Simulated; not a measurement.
# How the atoms sit in GaCu₃

GaCu₃, hexagonal, space group P6₃/mmc (No. 194); a = 5.092 Å and c = 4.123 Å. The picture shows the structure after relaxing cell and atoms with LDA.

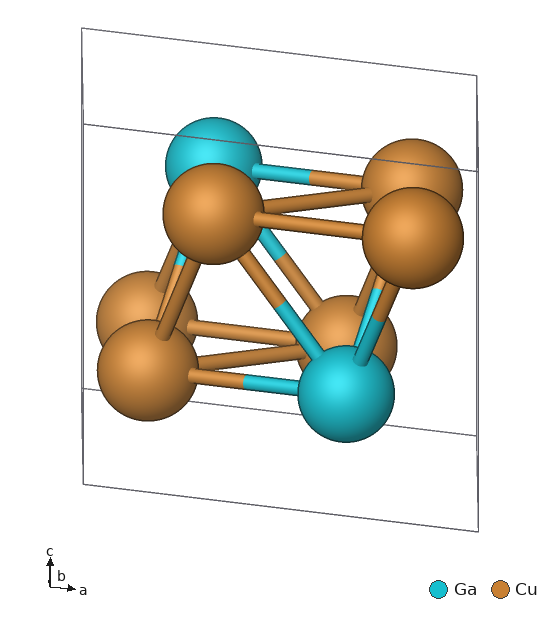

Thin lines mark the conventional cell.

Around each Ga lie twelve Cu, at the corners of an anticuboctahedron, 2.54–2.55 Å away. Around each Cu lie eight Cu and four Ga, at the corners of an anticuboctahedron, 2.52–2.57 Å away.

The conventional cell holds 2 formula units in 92.6 Å³, which makes a density of 9.34 g/cm³. Whether GaCu₃ takes this structure at room conditions isn't tested here.

Cost of the run (cell relaxation, LDA, GaCu3, 8 atoms, k-mesh 9×9×9, cutoff 420 eV): 2.8 min of wall time on 1 thread of Arm Neoverse V1, shared host.
